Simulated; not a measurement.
# Ca2Ge3: from a guess to a relaxed structure, part 2 of 3

The task: take a trial cell of Ca2Ge3 to zero force and stress.

DFT PBE, scalar-relativistic, plane waves, PAW. The steps go on from the part before.

**3. A loose first relaxation**

Input file input.yaml:

```yaml
crystal:
  lattice:
    - [-3.91918359, 3.91918359, 3.91918359]
    - [3.91918359, -3.91918359, 3.91918359]
    - [3.91918359, 3.91918359, -3.91918359]
  atoms:
    - { symbol: Ca, position: [0.0, 0.25, 0.5] }
    - { symbol: Ca, position: [0.25, 0.25, 0.25] }
    - { symbol: Ca, position: [0.25, 0.5, 0.0] }
    - { symbol: Ca, position: [0.5, 0.0, 0.25] }
    - { symbol: Ge, position: [0.625, 0.25, 0.875] }
    - { symbol: Ge, position: [0.875, 0.625, 0.25] }
    - { symbol: Ge, position: [0.75, 0.625, 0.875] }
    - { symbol: Ge, position: [0.25, 0.875, 0.625] }
    - { symbol: Ge, position: [0.875, 0.75, 0.625] }
    - { symbol: Ge, position: [0.625, 0.875, 0.75] }
basis:
  ecutwfc: 420
kpoints:
  mp_grid: { grid: [4, 4, 4] }
hamiltonian:
  xc: pbe
scf:
  occupations: { method: gaussian, width: 0.1 }
  lower_state_search: "off"
output:
  forces: true
  stress: true
  eigenvalues: true
relax:
  adjacent_minimum: "off"
  f_tol: 0.04
  max_steps: 70
  cell: { stress_tol: 0.4 }
```

Launch:

```console
$ dft run input.yaml --threads 1 --pin off --max-ram 2560MiB --backend cpu --events-out ev --progress --plain --runs-dir out
```

The log of the run:

```text
Warning: RAYON_NUM_THREADS=1 ignored (pool sized by the plan → 1); use --threads N
Engine: dft, x86_64-unknown-linux-gnu
Pseudopotentials: kind: paw
Pseudopotential: Ca, paw, valence charge 10, recommended cutoff 420 eV (normal), Ca.paw
Pseudopotential: Ge, paw, valence charge 14, recommended cutoff 420 eV (normal), Ge.paw
Functional definition: PBE
  parameter kappa = 0.804
  parameter beta = 0.06672455060314922
  exchange = pbe_x(kappa = kappa, mu = beta*pi^2/3)
  correlation = pbe_c(beta = beta)
Crystal: 10 atoms, lattice volume = 240.795 Å³
Basis set: ecut = 420 eV, 4729 PW (Γ), exchange–correlation on 96×96×96 points (8 copies of the dense FFT grid, shifted against one another)
Bands: 75, of which v1, the nominal top of the filled ones, is band 62 counted from 1 (61 counted from 0)
Symmetry: 24 space group operations
Space group: I4132 (ITA 214), of the structure as read, at distance tolerance 6.2e-5 Å
k-points: 8 of 64
Non-local potential: Ca, projectors of the file, l = 0: 3, l = 1: 2, l = 2: 2
Non-local potential: Ge, projectors of the file, l = 0: 2, l = 1: 2, l = 2: 3, l = 3: 1
PAW form: soft (Blöchl's): semilocal exchange-correlation on the pseudo side does not see the compensation charge
PAW one-centre angular grid: Ca, 110 points (default); XC on 64 Gauss nodes
PAW one-centre angular grid: Ge, 590 points (default); XC on 64 Gauss nodes
Initial density: superposition of atomic densities (neutral atoms: chi_scale 0, normalization atom), corrected by the library's trained network
Initial wavefunctions: pseudopotential atomic-orbital guess
Functional: x = pbe(κ = 0.804, μ = 0.2195149727645171), c = pbe(β = 0.06672455060314922)
SCF iter   1: F=—  HF=-33028.844651 eV  |F-HF|=—  |Δ(HF+E_count)|=         —  Δρ=8.07e-3  dr2=8.74e-1  ethr=1.77e-3  ⟨swp⟩=10.1  Hψ=2675  notcnv=0
preconditioner: auto → Kerker (q_TF=auto, 2.443 Å⁻¹)  [metal: Δε(μ)=0.015 eV  Ē_g=20.289 eV  σ=0.100 eV  W_gap=0.08  n_scr=54 (ndim 8)  ℏωp=25.8 eV  f_vac=0.000  D(μ)=8.09/eV (n_scr^D=54)]
SCF iter   2: F=—  HF=-33028.740096 eV  |F-HF|=—  |Δ(HF+E_count)|=   1.05e-1  Δρ=3.32e-3  dr2=1.43e-1  ethr=7.05e-4  ⟨swp⟩=2.1  Hψ=759  notcnv=0  defer=37
SCF iter   3: F=—  HF=-33028.720091 eV  |F-HF|=—  |Δ(HF+E_count)|=   2.00e-2  Δρ=1.22e-3  dr2=5.03e-3  ethr=1.15e-4  ⟨swp⟩=2.0  Hψ=623  notcnv=0  defer=37
SCF iter   4: F=—  HF=-33028.719552 eV  |F-HF|=—  |Δ(HF+E_count)|=   5.39e-4  Δρ=5.20e-4  dr2=7.75e-4  ethr=4.06e-6  ⟨swp⟩=2.0  Hψ=1029  notcnv=0  defer=37
SCF iter   5: F=—  HF=-33028.719376 eV  |F-HF|=—  |Δ(HF+E_count)|=   1.76e-4  Δρ=2.20e-4  dr2=1.70e-4  ethr=6.25e-7  ⟨swp⟩=2.0  Hψ=973  notcnv=0  defer=37
SCF iter   6: F=—  HF=-33028.719387 eV  |F-HF|=—  |Δ(HF+E_count)|=   1.11e-5  Δρ=4.91e-5  dr2=2.24e-5  ethr=1.37e-7  ⟨swp⟩=2.0  Hψ=752  notcnv=0  defer=37
SCF iter   7: F=—  HF=-33028.719290 eV  |F-HF|=—  |Δ(HF+E_count)|=   9.75e-5  Δρ=1.03e-5  dr2=3.86e-7  ethr=1.81e-8  ⟨swp⟩=2.6  Hψ=1086  notcnv=0  defer=37
SCF iter   8: F=-33028.719290 eV  HF=-33028.719290 eV  |F-HF|=4.68e-8  |Δ(HF+E_count)|=   3.63e-8  Δρ=3.61e-6  dr2=9.03e-8  ethr=8.06e-11  ⟨swp⟩=11.0  Hψ=2544  notcnv=0
SCF 1 converged in 8 iterations: F = -33028.719290 eV  dr2 = 9.03e-8
relax step   1: F+E_penalty+E_count = -33028.71928992 eV  Δ(F+E_penalty+E_count) = +0.000e0 eV  max|allowed force component| = 1.136e-16 eV/Å  Δτ_max = 0.0000 Å  P = +12.671 GPa  Ω = 240.795 Å³  (8 SCF iters, dr2 threshold 1.00e-7 eV, accepted)
Crystal: 10 atoms, lattice volume = 277.756 Å³
Basis set: ecut = 420 eV, 5425 PW (Γ), exchange–correlation on 96×96×96 points (8 copies of the dense FFT grid, shifted against one another)
Initial density: handed on by an earlier stage of this run
Initial wavefunctions: those handed on with the density
iter 1 solved again at ethr=1.84e-3 eV; its pass at ethr=3.10e-3 eV (dr2=2.28e0 eV) is discarded
SCF iter   1: F=—  HF=-33031.012722 eV  |F-HF|=—  |Δ(HF+E_count)|=         —  Δρ=1.16e-2  dr2=2.30e0  ethr=1.84e-3  ⟨swp⟩=1.0  Hψ=2899  notcnv=0
preconditioner: auto → Kerker (q_TF=auto, 2.385 Å⁻¹)  [metal: Δε(μ)=0.065 eV  Ē_g=5.923 eV  σ=0.100 eV  W_gap=0.32  n_scr=54 (ndim 8)  ℏωp=12.6 eV  f_vac=0.000  D(μ)=7.21/eV (n_scr^D=54)]
SCF iter   2: F=—  HF=-33030.712141 eV  |F-HF|=—  |Δ(HF+E_count)|=   3.01e-1  Δρ=5.45e-3  dr2=4.56e-1  ethr=1.84e-3  ⟨swp⟩=3.2  Hψ=744  notcnv=0
SCF iter   3: F=—  HF=-33030.648406 eV  |F-HF|=—  |Δ(HF+E_count)|=   6.37e-2  Δρ=1.80e-3  dr2=7.08e-3  ethr=3.68e-4  ⟨swp⟩=2.1  Hψ=755  notcnv=0  defer=9
SCF iter   4: F=—  HF=-33030.647318 eV  |F-HF|=—  |Δ(HF+E_count)|=   1.09e-3  Δρ=7.68e-4  dr2=1.53e-3  ethr=5.71e-6  ⟨swp⟩=2.0  Hψ=1096  notcnv=0  defer=9
SCF iter   5: F=—  HF=-33030.647303 eV  |F-HF|=—  |Δ(HF+E_count)|=   1.55e-5  Δρ=3.39e-4  dr2=4.38e-4  ethr=1.24e-6  ⟨swp⟩=2.0  Hψ=1004  notcnv=0  defer=9
SCF iter   6: F=—  HF=-33030.647215 eV  |F-HF|=—  |Δ(HF+E_count)|=   8.80e-5  Δρ=7.97e-5  dr2=5.12e-5  ethr=3.53e-7  ⟨swp⟩=2.0  Hψ=672  notcnv=0  defer=9
SCF iter   7: F=—  HF=-33030.647213 eV  |F-HF|=—  |Δ(HF+E_count)|=   1.38e-6  Δρ=1.60e-5  dr2=1.70e-6  ethr=4.13e-8  ⟨swp⟩=2.0  Hψ=680  notcnv=0  defer=9
SCF iter   8: F=-33030.647214 eV  HF=-33030.647214 eV  |F-HF|=9.46e-11  |Δ(HF+E_count)|=   8.42e-8  Δρ=4.20e-6  dr2=8.74e-8  ethr=8.06e-10  ⟨swp⟩=10.2  Hψ=2626  notcnv=0
SCF 2 converged in 8 iterations: F = -33030.647214 eV  dr2 = 8.74e-8
relax step   2: F+E_penalty+E_count = -33030.64721351 eV  Δ(F+E_penalty+E_count) = -1.928e0 eV  max|allowed force component| = 1.056e-16 eV/Å  Δτ_max = 0.0000 Å  P = +4.871 GPa  Ω = 277.756 Å³  energy of the carried Pulay correction = -4.626e-3 eV  (8 SCF iters, dr2 threshold 1.00e-6 eV, accepted)
Crystal: 10 atoms, lattice volume = 307.104 Å³
Basis set: ecut = 420 eV, 5979 PW (Γ), exchange–correlation on 96×96×96 points (8 copies of the dense FFT grid, shifted against one another)
iter 1 solved again at ethr=7.98e-4 eV; its pass at ethr=3.10e-3 eV (dr2=9.89e-1 eV) is discarded
SCF iter   1: F=—  HF=-33031.330715 eV  |F-HF|=—  |Δ(HF+E_count)|=         —  Δρ=7.12e-3  dr2=9.96e-1  ethr=7.98e-4  ⟨swp⟩=1.0  Hψ=2838  notcnv=0
preconditioner: auto → Kerker (q_TF=auto, 2.346 Å⁻¹)  [metal: Δε(μ)=0.020 eV  Ē_g=5.561 eV  σ=0.100 eV  W_gap=0.11  n_scr=78 (ndim 8)  ℏωp=12.0 eV  f_vac=0.000  D(μ)=10.97/eV (n_scr^D=78)]
SCF iter   2: F=—  HF=-33031.204917 eV  |F-HF|=—  |Δ(HF+E_count)|=   1.26e-1  Δρ=3.28e-3  dr2=1.93e-1  ethr=7.98e-4  ⟨swp⟩=2.4  Hψ=732  notcnv=0
SCF iter   3: F=—  HF=-33031.177286 eV  |F-HF|=—  |Δ(HF+E_count)|=   2.76e-2  Δρ=1.16e-3  dr2=4.48e-3  ethr=1.56e-4  ⟨swp⟩=1.9  Hψ=670  notcnv=0  defer=1
SCF iter   4: F=—  HF=-33031.176392 eV  |F-HF|=—  |Δ(HF+E_count)|=   8.95e-4  Δρ=5.06e-4  dr2=7.39e-4  ethr=3.61e-6  ⟨swp⟩=2.0  Hψ=1111  notcnv=0  defer=1
SCF iter   5: F=—  HF=-33031.175967 eV  |F-HF|=—  |Δ(HF+E_count)|=   4.24e-4  Δρ=2.06e-4  dr2=1.67e-4  ethr=5.96e-7  ⟨swp⟩=2.0  Hψ=1038  notcnv=0  defer=1
SCF iter   6: F=—  HF=-33031.176022 eV  |F-HF|=—  |Δ(HF+E_count)|=   5.44e-5  Δρ=3.94e-5  dr2=1.40e-5  ethr=1.34e-7  ⟨swp⟩=2.9  Hψ=1083  notcnv=0  defer=1
SCF iter   7: F=-33031.176021 eV  HF=-33031.176021 eV  |F-HF|=4.00e-7  |Δ(HF+E_count)|=   2.11e-7  Δρ=8.77e-6  dr2=6.71e-7  ethr=8.06e-10  ⟨swp⟩=8.4  Hψ=3302  notcnv=0
SCF 3 converged in 7 iterations: F = -33031.176021 eV  dr2 = 6.71e-7
relax step   3: F+E_penalty+E_count = -33031.17602098 eV  Δ(F+E_penalty+E_count) = -5.288e-1 eV  max|allowed force component| = 1.022e-16 eV/Å  Δτ_max = 0.0000 Å  P = +1.185 GPa  Ω = 307.104 Å³  energy of the carried Pulay correction = -7.859e-3 eV  (7 SCF iters, dr2 threshold 1.00e-6 eV, accepted)
[... 11 lines left out ...]
relax step   4: F+E_penalty+E_count = -33031.21850733 eV  Δ(F+E_penalty+E_count) = -4.249e-2 eV  max|allowed force component| = 9.342e-17 eV/Å  Δτ_max = 0.0000 Å  P = +0.128 GPa  Ω = 317.895 Å³  energy of the carried Pulay correction = -8.964e-3 eV  (6 SCF iters, dr2 threshold 1.00e-6 eV, accepted)
[... 13 lines left out ...]
relax step   5: F+E_penalty+E_count = -33031.27192670 eV  Δ(F+E_penalty+E_count) = -5.342e-2 eV  max|allowed force component| = 1.015e-16 eV/Å  Δτ_max = 0.0000 Å  P = +0.494 GPa  Ω = 317.895 Å³  stress off target by 4.94e-1 GPa  SCF on the basis re-selected at this cell (its energy is not comparable with the rows above)  (8 SCF iters)
[... 12 lines left out ...]
relax step   6: F+E_penalty+E_count = -33031.28109245 eV  Δ(F+E_penalty+E_count) = -9.166e-3 eV  max|allowed force component| = 1.081e-16 eV/Å  Δτ_max = 0.0000 Å  P = +0.100 GPa  Ω = 323.161 Å³  energy of the carried Pulay correction = -5.046e-4 eV  (6 SCF iters, dr2 threshold 6.11e-7 eV, accepted)
Basis set: ecut = 420 eV, 6363 PW (Γ), exchange–correlation on 108×108×108 points (8 copies of the dense FFT grid, shifted against one another)
iter 1 solved again at ethr=1.23e-5 eV; its pass at ethr=3.10e-3 eV (dr2=1.53e-2 eV) is discarded
SCF iter   1: F=—  HF=-33031.270212 eV  |F-HF|=—  |Δ(HF+E_count)|=         —  Δρ=4.97e-4  dr2=1.98e-5  ethr=1.23e-5  ⟨swp⟩=2.5  Hψ=3586  notcnv=0
eigensolver tolerance schedule: the retry pair's looser diagonalisation over-reported the residual by 771.88 of it (diagonalisation noise at an unbounded share of the residual, at the tolerance the schedule requests for it); recorded, not acted on — ethr = c·dr2/N_el stays at c = 1.0e-1
preconditioner: auto → Kerker (q_TF=auto, 2.326 Å⁻¹)  [metal: Δε(μ)=0.074 eV  Ē_g=5.167 eV  σ=0.100 eV  W_gap=0.39  n_scr=78 (ndim 8)  ℏωp=11.7 eV  f_vac=0.000  D(μ)=10.35/eV (n_scr^D=78)]
SCF iter   2: F=—  HF=-33031.278842 eV  |F-HF|=—  |Δ(HF+E_count)|=   8.63e-3  Δρ=2.51e-4  dr2=4.33e-6  ethr=1.60e-8  ⟨swp⟩=2.9  Hψ=1130  notcnv=0
SCF iter   3: F=—  HF=-33031.281494 eV  |F-HF|=—  |Δ(HF+E_count)|=   2.65e-3  Δρ=2.63e-5  dr2=1.61e-7  ethr=3.50e-9  ⟨swp⟩=2.0  Hψ=783  notcnv=0
SCF iter   4: F=—  HF=-33031.281522 eV  |F-HF|=—  |Δ(HF+E_count)|=   2.82e-5  Δρ=4.18e-6  dr2=5.76e-8  ethr=1.30e-10  ⟨swp⟩=2.0  Hψ=1102  notcnv=0
SCF iter   5: F=—  HF=-33031.281523 eV  |F-HF|=—  |Δ(HF+E_count)|=   2.20e-7  Δρ=1.59e-6  dr2=1.72e-8  ethr=4.65e-11  ⟨swp⟩=2.0  Hψ=1056  notcnv=0
SCF iter   6: F=-33031.281523 eV  HF=-33031.281523 eV  |F-HF|=3.49e-10  |Δ(HF+E_count)|=   8.32e-9  Δρ=5.34e-7  dr2=1.21e-9  ethr=5.16e-12  ⟨swp⟩=7.1  Hψ=2216  notcnv=0
SCF 7 converged in 6 iterations: F = -33031.281523 eV  dr2 = 1.21e-9
relax step   7: F+E_penalty+E_count = -33031.28152267 eV  Δ(F+E_penalty+E_count) = -4.302e-4 eV  max|allowed force component| = 1.067e-16 eV/Å  Δτ_max = 0.0000 Å  P = +0.097 GPa  Ω = 323.161 Å³  stress off target by 9.66e-2 GPa  SCF on the basis re-selected at this cell (its energy is not comparable with the rows above)  (6 SCF iters)
basis re-selected at this cell: Δ(F+E_penalty+E_count) = -4.302e-4 eV, ΔP = -0.003 GPa vs the last step (what re-selecting the basis moved, of the pressure what is left beyond the Pulay correction that the steps carried, after the strain that the cell walked since its last selection, with what the two solves' SCF thresholds leave and, on support functions, any second-order correction that the steps lacked; it is no measure of the basis error at this ecutwfc). The dense FFT grid was sized anew with the basis: this SCF ran on 54×54×54 points, the steps before it on 50×50×50, so part of this shift can come from that change (see relax.cell in the input reference). This SCF's stress stands 9.66e-2 GPa from its target on what of the cell is left free (relax.cell.stress_tol is 4.00e-1 GPa) and its largest allowed force component is 1.07e-16 eV/Å (relax.f_tol is 4.00e-2 eV/Å): within both
SCF converged after 6 iterations
Free energy (F): -33031.281523 eV
Harris-Foulkes:  -33031.281523 eV  (|F-HF|=3.49e-10)
Internal energy: -33031.229758 eV  (E = F + TS)
E sigma→0 (E₀):  -33031.255640 eV
Entropy (-TS):   -0.051765 eV (-5.177 meV/atom)
Fermi energy:    5.985511 eV
--- Per-component energies (eV) ---
  E_band       = -1764.761509
  E_kinetic    = 1762.670834
  E_local      = -20689.053199  (includes V_loc(G=0)·N_el)
  E_nonlocal   = 2750.716431
  E_hartree    = 8786.857706
  E_xc         = -993.265343
  E_vxc        = -1059.509340  (∫ρ·V_xc dr)
  E_paw        = -15534.751915  (= ΣΔE_a)
  E_vpaw       = -2103.304768  (= ΣTr[D̂ρ^β])
  E_aug_tail   = 0.001747  (compensation charges beyond the density's cutoff)
  E_ewald      = -9114.406018
  E_smearing   = -0.051765  (= −TS)
  E_closure    = -0.000000  (closes the sum)
  Σ components = -33031.281523   (vs F -33031.281523, Δ=0.00e0)
--- Forces (eV/Å), atoms counted from 1 ---
  atom   1  Ca     0.00000000     0.00000000     0.00000000
  atom   2  Ca    -0.00000000    -0.00000000     0.00000000
  atom   3  Ca     0.00000000     0.00000000    -0.00000000
  atom   4  Ca     0.00000000    -0.00000000     0.00000000
  atom   5  Ge     0.00000000     0.00000000    -0.00000000
  atom   6  Ge    -0.00000000     0.00000000     0.00000000
  atom   7  Ge     0.00000000    -0.00000000    -0.00000000
  atom   8  Ge     0.00000000     0.00000000    -0.00000000
  atom   9  Ge    -0.00000000     0.00000000    -0.00000000
  atom  10  Ge     0.00000000    -0.00000000     0.00000000
  max |Σ_I F_I| component: 7.75e-17 eV/Å
--- Stress (GPa, compression-positive) ---
        0.096586       0.000000      -0.000000
       -0.000000       0.096586       0.000000
       -0.000000       0.000000       0.096586
  P = ⅓ Tr σ = 0.0966 GPa (0.966 kbar)
--- Band table (eV; the first three rows and the last of 8) ---
  k-point 0: bands = ["-36.6256", "-36.5377", "-36.5377", "-36.5377", "-18.7040", "-18.6115", "-18.6115", "-18.6115", "-18.5966", "-18.5966", "-18.5966", "-18.5677", "-18.5677", "-18.5383", "-18.5383", "-18.5383", "-18.5209", "-18.5038", "-18.5038", "-18.5038", "-18.5011", "-18.5011", "-18.4917", "-18.4917", "-18.4917", "-18.4883", "-18.4883", "-18.4883", "-18.4828", "-18.4390", "-18.4390", "-18.4227", "-18.4227", "-18.4227", "-17.8954", "-17.8954", "-17.7064", "-17.7064", "-17.7064", "-17.4933", "-17.4933", "-17.4933", "-17.4519", "-17.3597", "-17.3597", "-17.3597", "-5.0922", "-2.7115", "-2.7115", "-2.7115", "-0.0337", "-0.0337", "3.1576", "3.1576", "3.1576", "3.7711", "4.2668", "4.2668", "4.2668", "6.1019", "6.1019", "6.3216", "6.3216", "6.3216", "6.7704", "6.7704", "6.7704", "7.1207", "7.1207", "7.2257", "7.8060", "7.8060", "7.8060", "7.8469", "7.8469"]
  k-point 1: bands = ["-36.6192", "-36.5641", "-36.5377", "-36.5177", "-18.6932", "-18.6238", "-18.6194", "-18.6098", "-18.6043", "-18.5967", "-18.5834", "-18.5674", "-18.5591", "-18.5580", "-18.5366", "-18.5351", "-18.5218", "-18.5146", "-18.5092", "-18.5074", "-18.5024", "-18.4999", "-18.4928", "-18.4907", "-18.4871", "-18.4841", "-18.4795", "-18.4776", "-18.4727", "-18.4404", "-18.4387", "-18.4298", "-18.4242", "-18.4222", "-17.8930", "-17.8896", "-17.7883", "-17.7137", "-17.6100", "-17.4920", "-17.4885", "-17.4826", "-17.4536", "-17.3847", "-17.3682", "-17.3565", "-4.9542", "-3.5887", "-2.7317", "-1.8746", "0.0020", "0.0924", "2.7037", "3.1403", "3.4564", "3.4872", "4.2674", "4.4864", "4.9930", "5.3512", "5.7411", "6.1613", "6.1893", "6.3669", "6.5167", "6.7629", "6.8879", "6.9503", "7.2657", "7.2964", "7.3585", "7.6131", "7.6396", "7.8240", "7.9726"]
  k-point 2: bands = ["-36.6089", "-36.5818", "-36.5377", "-36.5102", "-18.6764", "-18.6390", "-18.6267", "-18.6126", "-18.6016", "-18.5938", "-18.5812", "-18.5794", "-18.5603", "-18.5516", "-18.5351", "-18.5325", "-18.5208", "-18.5193", "-18.5144", "-18.5126", "-18.5036", "-18.4977", "-18.4946", "-18.4905", "-18.4851", "-18.4804", "-18.4741", "-18.4678", "-18.4630", "-18.4417", "-18.4403", "-18.4380", "-18.4262", "-18.4216", "-17.8906", "-17.8797", "-17.8259", "-17.7209", "-17.5586", "-17.4892", "-17.4669", "-17.4655", "-17.4623", "-17.4317", "-17.3715", "-17.3582", "-4.7183", "-4.0869", "-2.7513", "-1.5324", "0.0357", "0.2821", "2.7404", "2.7771", "3.1949", "3.8828", "4.3408", "4.4749", "4.7491", "5.2477", "5.8231", "6.1022", "6.2864", "6.4301", "6.5807", "6.7535", "6.8292", "6.8504", "6.8624", "6.9832", "7.4531", "7.5867", "7.6655", "7.7069", "7.8585"]
  k-point 7: bands = ["-36.5818", "-36.5818", "-36.5818", "-36.4932", "-18.6285", "-18.6285", "-18.6285", "-18.6239", "-18.6239", "-18.6239", "-18.5932", "-18.5932", "-18.5378", "-18.5362", "-18.5362", "-18.5362", "-18.5204", "-18.5204", "-18.5204", "-18.5174", "-18.5174", "-18.5174", "-18.4747", "-18.4747", "-18.4740", "-18.4740", "-18.4740", "-18.4574", "-18.4574", "-18.4574", "-18.4447", "-18.4300", "-18.4300", "-18.4300", "-17.8854", "-17.8854", "-17.8854", "-17.5549", "-17.5549", "-17.5549", "-17.4931", "-17.4634", "-17.4634", "-17.4634", "-17.3586", "-17.3586", "-4.0872", "-4.0872", "-4.0872", "0.1217", "0.1217", "0.1217", "1.2544", "3.7861", "3.7861", "3.7861", "4.2279", "4.2279", "4.2279", "4.6599", "5.9276", "5.9276", "5.9276", "6.2674", "6.2674", "6.8792", "6.8792", "6.8792", "7.2677", "7.2677", "7.5289", "7.5289", "7.5289", "7.8089", "7.8089"]
--- Relaxed structure (5 steps of the walk, 5 accepted, 2 SCFs on fresh bases) ---
  F+E_penalty+E_count = -33031.28152267 eV   max|allowed force component| = 1.067e-16 eV/Å   (the final SCF, on the basis selected at the relaxed cell)
  cell:  # Å, volume = 323.1614 Å³
    - [-4.32301270569774, 4.32301270569774, 4.32301270569774]
    - [4.32301270569774, -4.32301270569774, 4.32301270569774]
    - [4.32301270569774, 4.32301270569774, -4.32301270569774]
  atoms:
    - { symbol: Ca, position: [0.0, 0.24999999999999997, 0.5] }
    - { symbol: Ca, position: [0.25000000000000006, 0.25000000000000006, 0.25000000000000006] }
    - { symbol: Ca, position: [0.24999999999999997, 0.5, 0.0] }
    - { symbol: Ca, position: [0.5, 0.0, 0.24999999999999997] }
    - { symbol: Ge, position: [0.625, 0.24999999999999997, 0.875] }
    - { symbol: Ge, position: [0.875, 0.625, 0.25] }
    - { symbol: Ge, position: [0.7500000000000002, 0.625, 0.8750000000000001] }
    - { symbol: Ge, position: [0.24999999999999997, 0.875, 0.625] }
    - { symbol: Ge, position: [0.875, 0.75, 0.625] }
    - { symbol: Ge, position: [0.625, 0.8750000000000001, 0.7500000000000002] }
```

Wall time 3.8 min (1 thread of Intel Xeon at 2.50GHz (Skylake/Cascade Lake), shared host); peak memory 0.59 GiB.

Relaxation path:

| step | energy from step 1 (eV/cell) | largest force component (eV/Å) | pressure (GPa) | volume (Å³) |
| --- | --- | --- | --- | --- |
| 1 | 0.0000 | 0.0000 | 12.67 | 240.79 |
| 2 | -1.9279 | 0.0000 | 4.87 | 277.76 |
| 3 | -2.4567 | 0.0000 | 1.18 | 307.10 |
| 4 | -2.4992 | 0.0000 | 0.13 | 317.89 |
| 5 | -2.5526 | 0.0000 | 0.49 | 317.89 |
| 6 | -2.5618 | 0.0000 | 0.10 | 323.16 |
| 7 | -2.5622 | 0.0000 | 0.10 | 323.16 |

Step 1 is the start. Steps 5, 7 each repeat the geometry before them on a plane-wave basis chosen anew, so the energy can jump there without any move.

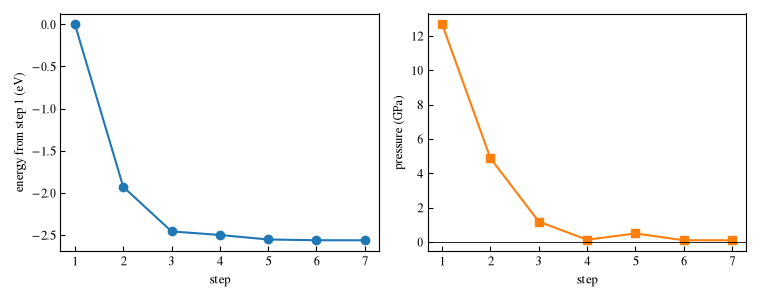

Energy and pressure along the relaxation.

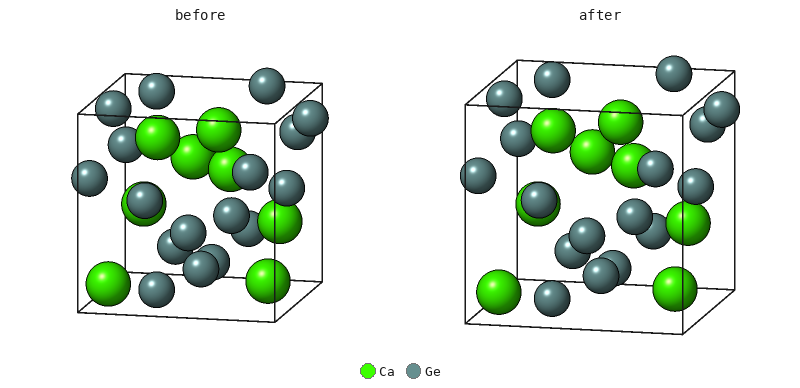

Before and after, at one scale.

Lengths and angles in the start's conventional setting:

|  | before | after | change |
| --- | --- | --- | --- |
| a (Å) | 7.838 | 8.646 | +10.3 % |
| b (Å) | 7.838 | 8.646 | +10.3 % |
| c (Å) | 7.838 | 8.646 | +10.3 % |
| volume (Å³/atom) | 24.08 | 32.32 | +34.2 % |
| shortest distance (Å) | 2.400 | 2.647 | +10.3 % |
| space group (0.01 Å) | I4_132 | I4_132 | same |

Forces and stress were held to the start's 24 operations: a distortion of lower symmetry was not tested.

[end of part 2 of 3]
